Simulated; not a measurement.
# GaSe and InSe side by side

GaSe and InSe in single layers of one structure, both calculated with the PBE functional. They differ in one element alone, Ga and In, which stand in one column of the periodic table. Each panel has its zero at its own valence-band top.

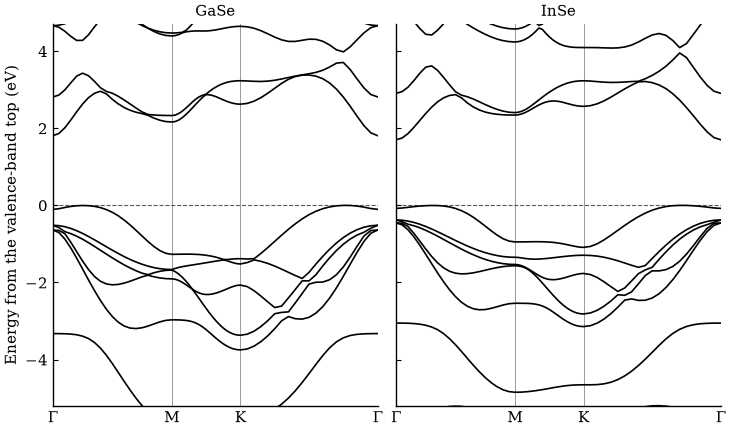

| compound | a (Å) | gap on the path (eV) | kind | valence top | conduction bottom |
| --- | --- | --- | --- | --- | --- |
| GaSe | 3.81 | 1.81 | indirect | between Γ and K (about 25 % of the way from Γ) | Γ |
| InSe | 4.00 | 1.70 | indirect | between Γ and K (about 30 % of the way from Γ) | Γ |

From GaSe to InSe the gap falls, from 1.81 to 1.70 eV. Both gaps are indirect on this path. Spin–orbit coupling is left out, which matters most for the heaviest of them.

Run times and hardware (PBE, 4 atoms, k-mesh 8×8×1, cutoff 420 eV), on shared hosts:

| run | formula | dense mesh | hardware | wall time |
| --- | --- | --- | --- | --- |
| SCF and bands | GaSe | – | 4 threads of AMD EPYC 9R45 (Zen 5) | 2.2 s |
| SCF, optical response and bands | InSe | 18×18×1 | 4 threads of Intel Xeon at 2.70GHz | 2 min |
